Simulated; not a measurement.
# Charge state +1 of V_Al in AlH3 (R-3c)

How does the lattice of AlH3 (R-3c) respond to V_Al at charge +1, and which states lie at the filling edge? The model is a cell of 64 host atoms with 1 Al taken out.

Main program and level: unnamed code; plane-wave PAW DFT, PBEsol; relaxation and single points of a defect supercell at fixed charge in a uniform background.

## 1. Set-up

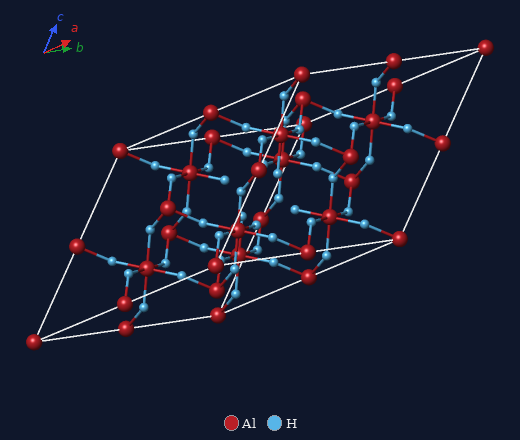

Start, viewed from a free direction; aluminium red, hydrogen blue. Bonds to atoms that aren't drawn are left out. Some periodic images of atoms are drawn too.

The cell holds 63 atoms: 15 Al and 48 H. Its edges and angles: a = 9.317 Å, b = 9.317 Å, c = 9.317 Å, α = 55.6°, β = 55.6°, γ = 55.6°. It derives from AlH3 (space group R-3c). Nearest the centre at fractional (0.500, 0.500, 0.500): H23 at 1.72 Å, H28 at 1.72 Å, H38 at 1.72 Å, H13 at 1.72 Å, H56 at 1.72 Å, H43 at 1.72 Å, H39 at 3.09 Å, H21 at 3.09 Å. The cell carries charge +1.

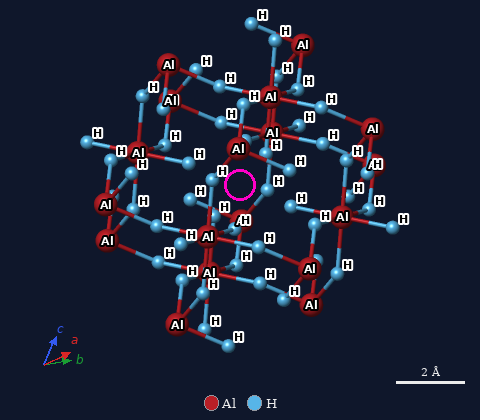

The atoms within 5 Å of the centre. A ring marks the centre wherever it is empty.

Structure file:

```xyz
63
Lattice="4.3455 2.5088 7.8505 -4.3455 2.5088 7.8505 0.0000 -5.0177 7.8505" Properties=species:S:1:pos:R:3 pbc="T T T"
Al    0.0000    0.0000    5.8878
Al    0.0000    0.0000    0.0000
H    -0.7552    1.2008    4.9065
H     1.4175    0.0536    4.9065
H     0.6623    1.2544    6.8691
H    -1.4175   -0.0536    6.8691
H     0.7552   -1.2008    6.8691
H    -0.6623   -1.2544    4.9065
Al    0.0000   -2.5088    9.8131
Al    0.0000   -2.5088    3.9252
H    -0.7552   -1.3081    8.8318
H     1.4175   -2.4552    8.8318
H     0.6623   -1.2544   10.7944
H    -1.4175   -2.5625   10.7944
H     0.7552   -3.7096   10.7944
H    -0.6623   -3.7633    8.8318
Al   -2.1727    1.2544    9.8131
Al   -2.1727    1.2544    3.9252
H    -2.9279    2.4552    8.8318
H    -0.7552    1.3081    8.8318
H    -1.5104    2.5088   10.7944
H    -3.5902    1.2008   10.7944
H    -1.4175    0.0536   10.7944
H    -2.8350    0.0000    8.8318
Al   -2.1727   -1.2544   13.7383
Al   -2.1727   -1.2544    7.8505
H    -2.9279   -0.0536   12.7570
H    -0.7552   -1.2008   12.7570
H    -1.5104    0.0000   14.7196
H    -3.5902   -1.3081   14.7196
H    -1.4175   -2.4552   14.7196
H    -2.8350   -2.5088   12.7570
Al    2.1727    1.2544    9.8131
Al    2.1727    1.2544    3.9252
H     1.4175    2.4552    8.8318
H     3.5902    1.3081    8.8318
H     2.8350    2.5088   10.7944
H     0.7552    1.2008   10.7944
H     2.9279    0.0536   10.7944
H     1.5104    0.0000    8.8318
Al    2.1727   -1.2544   13.7383
Al    2.1727   -1.2544    7.8505
H     1.4175   -0.0536   12.7570
H     3.5902   -1.2008   12.7570
H     2.8350    0.0000   14.7196
H     0.7552   -1.3081   14.7196
H     2.9279   -2.4552   14.7196
H     1.5104   -2.5088   12.7570
Al    0.0000    2.5088   13.7383
Al    0.0000    2.5088    7.8505
H    -0.7552    3.7096   12.7570
H     1.4175    2.5625   12.7570
H     0.6623    3.7633   14.7196
H    -1.4175    2.4552   14.7196
H     0.7552    1.3081   14.7196
H    -0.6623    1.2544   12.7570
Al    0.0000    0.0000   17.6635
H    -0.7552    1.2008   16.6822
H     1.4175    0.0536   16.6822
H     0.6623    1.2544   18.6448
H    -1.4175   -0.0536   18.6448
H     0.7552   -1.2008   18.6448
H    -0.6623   -1.2544   16.6822
```

The host's dielectric constants go in as inputs: (4.97, 4.97, 5.17) for the electrons alone, (11.61, 11.61, 14.44) with the ions, computed on the host (DFPT, PBEsol).

The cell's shortest repeat is 8.7 Å.

The total moment is held at 2 μB.

## 2. Geometry, PBEsol

Random displacements of about 0.05 Å break the site symmetry at the start, so that the relaxation can reach a distorted minimum if there is one. Forces are taken at the zone centre alone. The cell holds 1 electron fewer than the neutral one, with a uniform background that keeps it neutral on the whole. The moment is locked at 2 μB to get this spin state; other moments, where tried, are runs of their own.

Input file qp1_M2.relax/input.yaml:

```yaml
crystal:
  lattice:
    - [2.17272665, 1.25442433, 3.92522727]
    - [-2.17272665, 1.25442433, 3.92522727]
    - [0.0, -2.50884862, 3.92522728]
  atoms:
    - { symbol: Al, position: [0.5, 0.5, 0.5] }
    - { symbol: Al, position: [0.0, 0.0, 0.0] }
    - { symbol: H, position: [0.40241194, 0.75, 0.09758806] }
    - { symbol: H, position: [0.75, 0.09758806, 0.40241194] }
    - { symbol: H, position: [0.90241194, 0.59758806, 0.25] }
    - { symbol: H, position: [0.25, 0.90241194, 0.59758806] }
    - { symbol: H, position: [0.59758806, 0.25, 0.90241194] }
    - { symbol: H, position: [0.09758806, 0.40241194, 0.75] }
  supercell: [2, 2, 2]
  defects: [{ vacancy: 57 }]
total_charge: 1
basis:
  ecutwfc: 420
  xc_grid: 2
hamiltonian:
  xc: pbesol
kpoints:
  mp_grid: { grid: [1, 1, 1] }
magnetization:
  spin_polarized: true
  initial_magnetization: 2
  spin_locking: { lock_magnetization: hard }
scf:
  occupations: { method: fixed }
  max_iter: 100
output:
  forces: true
  charged_corrections:
    epsilon: [4.97, 4.97, 5.17]
    static_epsilon: [11.61, 11.61, 14.44]
relax:
  f_tol: 0.01
  max_steps: 80
  random_displacement: { amplitude: 0.05, seed: 2646 }
checkpoint:
  write: "../qp1_M2.relax.run"
  compress: false
  write_wavefunctions: true
  write_every: 100000
```

Command:

```console
$ dft run input.yaml --threads 2 --pin off --max-ram 3768MiB --backend cpu --events-out ev --progress --plain --runs-dir out
```

Numbers of over 12 decimals in the logs are rounded to 6 here.

The program printed:

```text
[... repeated set-up lines and file paths are left out, and long positions are rounded to six places ...]
Engine: dft, aarch64-unknown-linux-gnu
Pseudopotentials: kind: paw
Pseudopotential: Al, paw, valence charge 3, recommended cutoff 420 eV (normal), Al.paw
Pseudopotential: H, paw, valence charge 1, recommended cutoff 420 eV (normal), H.paw
Functional definition: PBEsol
  exchange = pbesol_x
  correlation = pbesol_c
Crystal: 63 atoms, lattice volume = 513.518 Å³
Basis set: ecut = 420 eV, 10017 PW (Γ), exchange–correlation on 128×128×128 points (8 copies of the dense FFT grid, shifted against one another)
Bands: 110, of which v1, the nominal top of the filled ones, is band 46 counted from 1 (45 counted from 0)
Symmetry: 1 space group operations
k-points: 1
Non-local potential: Al, projectors of the file, l = 0: 2, l = 1: 2, l = 2: 1
Non-local potential: H, projectors of the file, l = 0: 2, l = 1: 1
PAW form: soft (Blöchl's): semilocal exchange-correlation on the pseudo side does not see the compensation charge
PAW frozen core: Al, regenerated for the run's functional, and the local potential with it (the file was generated under x = pbe(κ = 0.804, μ = 0.219515), c = pbe(β = 0.066725))
PAW one-centre angular grid: Al, 110 points (default); XC on 64 Gauss nodes
PAW one-centre angular grid: H, 110 points (default); XC on 64 Gauss nodes
Initial density: superposition of atomic densities (chi_scale 0.1, normalization cell, long waves kept (reshape's long-wave potential 0.05 eV rms))
Starting moments: Σ|m| = 2 μB on 63 of 63 sites
Initial wavefunctions: pseudopotential atomic-orbital guess
Functional: x = pbesol(κ = 0.804, μ = 0.123457), c = pbesol(β = 0.046)
SCF iter   1: F=—  HF=-8619.651033 eV  |F-HF|=—  |Δ(HF+E_count)|=         —  Δρ=4.34e-2 (↑4.16e-2 ↓4.34e-2)  dr2=3.08e1  dr2_m=1.95e-1  M=2.000 μB ∫|m|=2.022 μB  β_m=0.30  ethr=3.10e-3  ⟨swp⟩=6.0  Hψ=744  notcnv=0  defer=122
preconditioner: auto → Resta (q_TF=auto, 2.048 Å⁻¹)  ε∞=2.8  [insulator: Δε(μ)=0.107 eV  Ē_g=11.753 eV  n_scr=70 (ndim 8)  ℏωp=15.7 eV  f_vac=0.000  ε∞_Penn≈2.8]
spin=Collinear: Resta preconditioning applied to the charge; magnetization (m = ρ↑ − ρ↓) channel mixes plain (no charge-response kernel on spin).
SCF iter   2: F=—  HF=-8615.056733 eV  |F-HF|=—  |Δ(HF+E_count)|=    4.59e0  Δρ=2.99e-2 (↑2.92e-2 ↓2.99e-2)  dr2=1.57e1  dr2_m=1.17e-1  M=2.000 μB ∫|m|=2.027 μB  β_m=0.49  ethr=3.10e-3  ⟨swp⟩=3.0  Hψ=331  notcnv=0  defer=119
SCF iter   3: F=—  HF=-8612.368699 eV  |F-HF|=—  |Δ(HF+E_count)|=    2.69e0  Δρ=1.95e-2 (↑1.55e-2 ↓1.95e-2)  dr2=8.16e0  dr2_m=8.25e-2  M=2.000 μB ∫|m|=2.054 μB  β_m=0.54  ethr=3.10e-3  ⟨swp⟩=2.0  Hψ=191  notcnv=0  defer=120
SCF iter   4: F=—  HF=-8611.026457 eV  |F-HF|=—  |Δ(HF+E_count)|=    1.34e0  Δρ=1.01e-2 (↑6.13e-3 ↓1.01e-2)  dr2=2.48e0  dr2_m=4.04e-2  M=2.000 μB ∫|m|=2.222 μB  β_m=0.73  ethr=3.10e-3  ⟨swp⟩=3.0  Hψ=296  notcnv=0  defer=124
SCF iter   5: F=—  HF=-8610.866340 eV  |F-HF|=—  |Δ(HF+E_count)|=   1.60e-1  Δρ=7.52e-3 (↑6.00e-3 ↓7.52e-3)  dr2=2.05e0  dr2_m=2.72e-2  M=2.000 μB ∫|m|=2.220 μB  β_m=0.51  ethr=2.70e-3  ⟨swp⟩=2.0  Hψ=115  notcnv=0  defer=117
SCF iter   6: F=—  HF=-8610.729573 eV  |F-HF|=—  |Δ(HF+E_count)|=   1.37e-1  Δρ=3.75e-3 (↑3.75e-3 ↓2.41e-3)  dr2=1.84e-1  dr2_m=2.78e-2  M=2.000 μB ∫|m|=2.502 μB  β_m=0.55  ethr=2.23e-3  ⟨swp⟩=1.0  Hψ=236  notcnv=0  defer=116
SCF iter   7: F=—  HF=-8610.738343 eV  |F-HF|=—  |Δ(HF+E_count)|=   8.77e-3  Δρ=3.08e-3 (↑1.80e-3 ↓3.08e-3)  dr2=8.08e-2  dr2_m=2.15e-2  M=2.000 μB ∫|m|=2.574 μB  β_m=0.77  ethr=2.00e-4  ⟨swp⟩=1.5  Hψ=111  notcnv=0  defer=117
SCF iter   8: F=—  HF=-8610.787385 eV  |F-HF|=—  |Δ(HF+E_count)|=   4.90e-2  Δρ=2.83e-3 (↑2.83e-3 ↓2.16e-3)  dr2=1.71e-1  dr2_m=1.44e-2  M=2.000 μB ∫|m|=2.738 μB  β_m=0.67  ethr=8.79e-5  ⟨swp⟩=2.0  Hψ=178  notcnv=0  defer=124
SCF iter   9: F=—  HF=-8610.794442 eV  |F-HF|=—  |Δ(HF+E_count)|=   7.06e-3  Δρ=2.90e-3 (↑1.70e-3 ↓2.90e-3)  dr2=8.87e-2  dr2_m=1.79e-2  M=2.000 μB ∫|m|=2.879 μB  β_m=0.83  ethr=8.79e-5  ⟨swp⟩=2.0  Hψ=136  notcnv=0  defer=123
SCF iter  10: F=—  HF=-8610.823683 eV  |F-HF|=—  |Δ(HF+E_count)|=   2.92e-2  Δρ=2.08e-3 (↑2.08e-3 ↓1.85e-3)  dr2=5.45e-2  dr2_m=1.24e-2  M=2.000 μB ∫|m|=2.946 μB  β_m=0.49  ethr=8.79e-5  ⟨swp⟩=2.0  Hψ=245  notcnv=0  defer=123
SCF iter  11: F=—  HF=-8610.843058 eV  |F-HF|=—  |Δ(HF+E_count)|=   1.94e-2  Δρ=1.43e-3 (↑1.43e-3 ↓1.24e-3)  dr2=1.10e-2  dr2_m=7.44e-3  M=2.000 μB ∫|m|=3.203 μB  β_m=0.84  ethr=5.92e-5  ⟨swp⟩=2.0  Hψ=178  notcnv=0  defer=124
SCF iter  12: F=—  HF=-8610.867116 eV  |F-HF|=—  |Δ(HF+E_count)|=   2.41e-2  Δρ=1.29e-3 (↑1.29e-3 ↓7.04e-4)  dr2=2.17e-2  dr2_m=3.03e-3  M=2.000 μB ∫|m|=3.404 μB  β_m=0.92  ethr=1.19e-5  ⟨swp⟩=3.0  Hψ=203  notcnv=0  defer=124
SCF iter  13: F=—  HF=-8610.865817 eV  |F-HF|=—  |Δ(HF+E_count)|=   1.30e-3  Δρ=8.53e-4 (↑3.70e-4 ↓8.53e-4)  dr2=5.10e-3  dr2_m=1.54e-3  M=2.000 μB ∫|m|=3.384 μB  β_m=0.93  ethr=1.19e-5  ⟨swp⟩=2.0  Hψ=178  notcnv=0  defer=124
SCF iter  14: F=—  HF=-8610.869895 eV  |F-HF|=—  |Δ(HF+E_count)|=   4.08e-3  Δρ=3.30e-4 (↑3.30e-4 ↓3.26e-4)  dr2=1.83e-3  dr2_m=3.01e-4  M=2.000 μB ∫|m|=3.468 μB  β_m=0.82  ethr=5.55e-6  ⟨swp⟩=2.5  Hψ=201  notcnv=0  defer=124
SCF iter  15: F=—  HF=-8610.870071 eV  |F-HF|=—  |Δ(HF+E_count)|=   1.77e-4  Δρ=2.28e-4 (↑2.28e-4 ↓1.11e-4)  dr2=3.95e-4  dr2_m=1.13e-4  M=2.000 μB ∫|m|=3.450 μB  β_m=0.91  ethr=1.99e-6  ⟨swp⟩=1.5  Hψ=235  notcnv=0  defer=118
SCF iter  16: F=—  HF=-8610.870260 eV  |F-HF|=—  |Δ(HF+E_count)|=   1.89e-4  Δρ=1.11e-4 (↑5.21e-5 ↓1.11e-4)  dr2=1.33e-4  dr2_m=2.38e-5  M=2.000 μB ∫|m|=3.441 μB  β_m=0.95  ethr=4.30e-7  ⟨swp⟩=2.0  Hψ=175  notcnv=0  defer=120
SCF iter  17: F=—  HF=-8610.870348 eV  |F-HF|=—  |Δ(HF+E_count)|=   8.76e-5  Δρ=1.58e-4 (↑1.58e-4 ↓5.39e-5)  dr2=3.93e-4  dr2_m=2.87e-5  M=2.000 μB ∫|m|=3.446 μB  β_m=0.88  ethr=1.45e-7  ⟨swp⟩=2.0  Hψ=178  notcnv=0  defer=120  recentre
SCF iter  18: F=—  HF=-8610.870329 eV  |F-HF|=—  |Δ(HF+E_count)|=   1.92e-5  Δρ=5.69e-5 (↑4.09e-5 ↓5.69e-5)  dr2=3.75e-5  dr2_m=8.29e-6  M=2.000 μB ∫|m|=3.441 μB  β_m=0.94  ethr=1.45e-7  ⟨swp⟩=2.5  Hψ=163  notcnv=0  defer=120
SCF iter  19: F=—  HF=-8610.870343 eV  |F-HF|=—  |Δ(HF+E_count)|=   1.41e-5  Δρ=1.95e-5 (↑1.46e-5 ↓1.95e-5)  dr2=5.49e-6  dr2_m=7.43e-7  M=2.000 μB ∫|m|=3.440 μB  β_m=0.85  ethr=4.08e-8  ⟨swp⟩=2.0  Hψ=186  notcnv=0  defer=124
SCF iter  20: F=—  HF=-8610.870344 eV  |F-HF|=—  |Δ(HF+E_count)|=   8.02e-7  Δρ=1.07e-5 (↑1.07e-5 ↓6.27e-6)  dr2=2.39e-6  dr2_m=1.27e-7  M=2.000 μB ∫|m|=3.438 μB  β_m=0.72  ethr=2.72e-9  ⟨swp⟩=3.5  Hψ=416  notcnv=0
[...]
relax step  26: F+E_penalty+E_count = -8617.67623372 eV  Δ(F+E_penalty+E_count) = +8.067e-3 eV  max|allowed force component| = 1.501e-1 eV/Å  Δτ_max = 0.2000 Å  (6 SCF iters, dr2 threshold 4.26e-6 eV, rejected (line search))
relax step  27: F+E_penalty+E_count = -8617.69475216 eV  Δ(F+E_penalty+E_count) = -1.045e-2 eV  max|allowed force component| = 8.084e-2 eV/Å  Δτ_max = 0.1000 Å  (7 SCF iters, accepted)
relax step  28: F+E_penalty+E_count = -8617.70004514 eV  Δ(F+E_penalty+E_count) = -5.293e-3 eV  max|allowed force component| = 1.329e-1 eV/Å  Δτ_max = 0.1000 Å  (6 SCF iters, dr2 threshold 6.26e-7 eV, accepted)
relax step  29: F+E_penalty+E_count = -8617.70231588 eV  Δ(F+E_penalty+E_count) = -2.271e-3 eV  max|allowed force component| = 1.928e-1 eV/Å  Δτ_max = 0.1074 Å  (6 SCF iters, dr2 threshold 1.69e-6 eV, accepted)
relax step  30: F+E_penalty+E_count = -8617.69831200 eV  Δ(F+E_penalty+E_count) = +4.004e-3 eV  max|allowed force component| = 1.049e-1 eV/Å  Δτ_max = 0.1166 Å  (5 SCF iters, dr2 threshold 3.72e-5 eV, rejected (line search))
relax step  31: F+E_penalty+E_count = -8617.70831018 eV  Δ(F+E_penalty+E_count) = -5.994e-3 eV  max|allowed force component| = 3.838e-2 eV/Å  Δτ_max = 0.0583 Å  (6 SCF iters, accepted)
relax step  32: F+E_penalty+E_count = -8617.70894073 eV  Δ(F+E_penalty+E_count) = -6.305e-4 eV  max|allowed force component| = 3.172e-2 eV/Å  Δτ_max = 0.0187 Å  (5 SCF iters, accepted)
relax step  33: F+E_penalty+E_count = -8617.70913238 eV  Δ(F+E_penalty+E_count) = -1.917e-4 eV  max|allowed force component| = 2.249e-2 eV/Å  Δτ_max = 0.0080 Å  (5 SCF iters, accepted)
relax step  34: F+E_penalty+E_count = -8617.70895457 eV  Δ(F+E_penalty+E_count) = +1.778e-4 eV  max|allowed force component| = 1.656e-2 eV/Å  Δτ_max = 0.0088 Å  (5 SCF iters, dr2 threshold 2.54e-7 eV, rejected (line search))
SCF iter   1: F=—  HF=-8617.709189 eV  |F-HF|=—  |Δ(HF+E_count)|=         —  Δρ=2.14e-4 (↑1.97e-4 ↓2.14e-4)  dr2=5.71e-4  dr2_m=2.55e-6  M=2.000 μB ∫|m|=2.106 μB  β_m=0.30  ethr=6.17e-6  ⟨swp⟩=4.0  Hψ=400  notcnv=0  defer=124
SCF iter   2: F=—  HF=-8617.709116 eV  |F-HF|=—  |Δ(HF+E_count)|=   7.38e-5  Δρ=1.50e-4 (↑1.38e-4 ↓1.50e-4)  dr2=2.77e-4  dr2_m=1.37e-6  M=2.000 μB ∫|m|=2.106 μB  β_m=0.65  ethr=6.20e-7  ⟨swp⟩=1.0  Hψ=236  notcnv=0  defer=114
SCF iter   3: F=—  HF=-8617.709056 eV  |F-HF|=—  |Δ(HF+E_count)|=   5.96e-5  Δρ=7.23e-6 (↑6.73e-6 ↓7.23e-6)  dr2=9.62e-7  dr2_m=1.95e-8  M=2.000 μB ∫|m|=2.106 μB  β_m=0.74  ethr=3.01e-7  ⟨swp⟩=2.5  Hψ=212  notcnv=0  defer=114
SCF iter   4: F=—  HF=-8617.709206 eV  |F-HF|=—  |Δ(HF+E_count)|=   1.50e-4  Δρ=1.76e-6 (↑1.76e-6 ↓1.71e-6)  dr2=6.16e-8  dr2_m=2.35e-9  M=2.000 μB ∫|m|=2.106 μB  β_m=0.84  ethr=1.09e-10  ⟨swp⟩=4.0  Hψ=465  notcnv=0
SCF iter   5: F=-8617.709207 eV  HF=-8617.709207 eV  |F-HF|=6.70e-9  |Δ(HF+E_count)|=   6.43e-8  Δρ=3.95e-7 (↑3.95e-7 ↓3.94e-7)  dr2=4.35e-9  dr2_m=1.20e-10  M=2.000 μB ∫|m|=2.106 μB  ethr=6.70e-11  ⟨swp⟩=1.5  Hψ=425  notcnv=0
SCF 35 converged in 5 iterations: F = -8617.709207 eV  dr2 = 4.35e-9
relax step  35: F+E_penalty+E_count = -8617.70920652 eV  Δ(F+E_penalty+E_count) = -7.413e-5 eV  max|allowed force component| = 2.892e-3 eV/Å  Δτ_max = 0.0043 Å  (5 SCF iters, accepted)
NSCF: frozen V_eff on 1 k-points
the band table was solved once a step of the walk had ended and its energy, with any forces and stress, was formed, with the checks that follow a solve (1516 applications of the Hamiltonian). They found nothing against the state; [...]
SCF converged after 5 iterations
Magnetization: 2.0000 μB (47.0000 up, 45.0000 down)
Absolute magnetization: 2.1060 μB (∫|ρ↑−ρ↓|, with the PAW one-centre terms)
Spin contamination: 0.0031 ħ² per cell (⟨S²⟩ above its minimum at these occupations)
Per-site moments (μB) at R_I (Å): [(0.017368, 0.713730), (0.010170, 0.696304), (0.0028287, 0.713730), [... 60 left out ...]
Free energy (F): -8617.709207 eV
Harris-Foulkes:  -8617.709207 eV  (|F-HF|=6.70e-9)
Internal energy: -8617.709207 eV  (E = F + TS)
E sigma→0 (E₀):  -8617.709207 eV
Fermi energy:    3.568323 (↑ 3.568323, ↓ 1.157330) eV
--- Per-component energies (eV) ---
  E_band       = -188.367642
  E_kinetic    = 1006.173494
  E_local      = -753.298627  (includes V_loc(G=0)·N_el)
  E_nonlocal   = 216.930007
  E_hartree    = 203.925543
  E_xc         = -1009.121408
  E_vxc        = -982.858628  (∫ρ·V_xc dr)
  E_paw        = -6843.359678  (= ΣΔE_a)
  E_vpaw       = -83.104978  (= ΣTr[D̂ρ^β])
  E_aug_tail   = -0.059660  (compensation charges beyond the density's cutoff)
  E_ewald      = -1439.185963
  E_core_change = 0.287085  (= ΣΔE_core)
  E_smearing   = -0.000000  (= −TS)
  E_closure    = -0.000000  (closes the sum)
  E_deformation_potential = 10.170737  (in the stress; not in F)
  Σ components = -8617.709207   (vs F -8617.709207, Δ=0.00e0)
--- Forces (eV/Å), atoms counted from 1 ---
  atom   1  Al    -0.00093753     0.00044000     0.00010805
  atom   2  Al    -0.00232979     0.00191489    -0.00178250
  [... 10 atoms left out ...]
  atom  13  H      0.00019077    -0.00102720    -0.00113219
  atom  14  H      0.00012072     0.00008550    -0.00028279
  [... 6 atoms left out ...]
  atom  21  H      0.00005078     0.00013389     0.00102922
  [... 1 atom left out ...]
  atom  23  H     -0.00036587     0.00027982     0.00001822
  [... 3 atoms left out ...]
  atom  27  H     -0.00036396     0.00032923     0.00056152
  atom  28  H      0.00058216     0.00159382     0.00034063
  [... 9 atoms left out ...]
  atom  38  H      0.00112640     0.00073170    -0.00024822
  atom  39  H     -0.00053351     0.00067588    -0.00065239
  [... 3 atoms left out ...]
  atom  43  H     -0.00142403     0.00002131     0.00096875
  [... 12 atoms left out ...]
  atom  56  H     -0.00013346    -0.00072898    -0.00025830
  [... 7 atoms left out ...]
  max |Σ_I F_I| component: 4.93e-5 eV/Å
--- Charged-cell corrections in eV (Makov–Payne, q = +1.000 e, ε = [11.610, 11.610, 14.440]) ---
  F (periodic)     = -8617.709207  (uncorrected; the corrections below are reported, never added to it)
  E_corr1          = +0.207983  (monopole, q²α_M/2ε̄L, of the cell on which ε is isotropic)
  F Makov-Payne    = -8617.501223  (F + E_corr1; no measured alignment; for a localised charge, not one spread in a band: unchecked)
  no potential alignment in this run, which stands beside a crystal: run the host's input off dft write-host-input, and read the two finished runs by dft place-levels (neither reads a slab, a wire or a sheet, whose cell leaves a vacuum)
--- Band table (eV) ---
  k-point 0 ↑: bands = ["-7.8631", "-6.1837", "-5.9984", "-5.5911", [... 102 left out ...] "12.6837", "12.7738", "12.9030", "13.0855"]
  k-point 0 ↓: bands = ["-7.7765", "-6.1199", "-5.8984", "-5.4345", [... 102 left out ...] "12.7784", "12.8517", "12.9892", "13.2434"]
--- Relaxed structure (35 steps of the walk, 31 accepted, 0 SCFs on fresh bases) ---
  F+E_penalty+E_count = -8617.70920652 eV   max|allowed force component| = 2.892e-3 eV/Å
  atoms:
    - { symbol: Al, position: [0.251876, 0.246180, 0.250169] }
    - { symbol: Al, position: [-0.000313, -0.024260, 0.001721] }
    [... 10 atoms left out ...]
    - { symbol: H, position: [0.296731, 0.645298, 0.477802] }
    - { symbol: H, position: [0.135472, 0.438104, 0.799134] }
    [... 6 atoms left out ...]
    - { symbol: H, position: [0.448255, 0.789249, 0.133642] }
    [... 1 atom left out ...]
    - { symbol: H, position: [0.284303, 0.569935, 0.474798] }
    [... 3 atoms left out ...]
    - { symbol: H, position: [0.201319, 0.878625, 0.542635] }
    - { symbol: H, position: [0.450970, 0.645868, 0.547473] }
    [... 9 atoms left out ...]
    - { symbol: H, position: [0.701419, 0.412464, 0.533377] }
    - { symbol: H, position: [0.794825, 0.140524, 0.441655] }
    [... 3 atoms left out ...]
    - { symbol: H, position: [0.730943, 0.319664, 0.524068] }
    [... 12 atoms left out ...]
    - { symbol: H, position: [0.535976, 0.674763, 0.431156] }
    [... 7 atoms left out ...]
```

Wall time 3 min (2 threads of Arm Neoverse V1, shared host); peak memory 0.69 GiB; 5.9 min of CPU time.

(Part 1 of 2 ends here.)

[Logs are printed without paths, hosts, clocks, repeated set-up lines and the standing remarks that a program may print on its own settings, such as how far it seeks lower states.]

[Hosts, paths, dates, database ids (printed as entryN), source tags and the programs' standing remarks are cut or masked in the printed files.]

[A defect's name tells the site on which it was built; relaxed atoms can leave that site.]

[For some hosts the program warned that the k-mesh of the response run may be too coarse for force constants and the static dielectric constant; such warnings are not shown here.]
